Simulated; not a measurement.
# Phonons of YSe under compression and expansion

YSe, cubic, space group Fm3̄m (No. 225), a = 5.689 Å. Phonons computed with PBEsol in the unnamed code at this volume V and at 0.97 and 1.03 V.

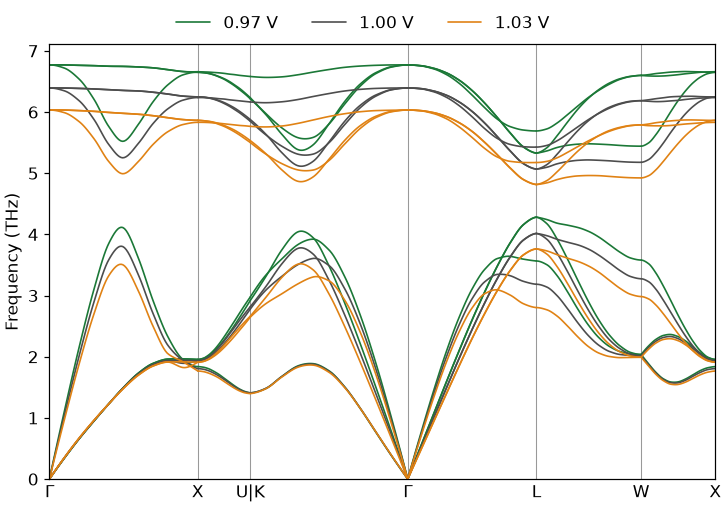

From 97 to 103 % of the volume the highest frequency goes from 6.77 THz to 6.03 THz. Not every branch softens on expansion: branch 2 between Γ and X, about 20 % of the way from Γ hardens.

Measured cost of this study's runs, whether or not they are used above (unnamed code, PBEsol, YSe, 2 atoms, cutoff 420 eV), all on 4 threads of Intel Xeon 6975P-C (Granite Rapids), shared host:

| run | k-mesh | q-mesh | runs | wall time |
| --- | --- | --- | --- | --- |
| SCF | 6×6×6 | – | 1 | 0.52 s |
| cell relaxation | 12×12×12 | – | 2 | 4 to 4.4 s each |
| DFPT phonons | 12×12×12 | – | 1 | 11 s |
| DFPT phonons | 12×12×12 | 4×4×4 | 3 | 4.7 to 5 min each |
| SCF | 12×12×12 | – | 2 | 1.2 to 1.3 s each |
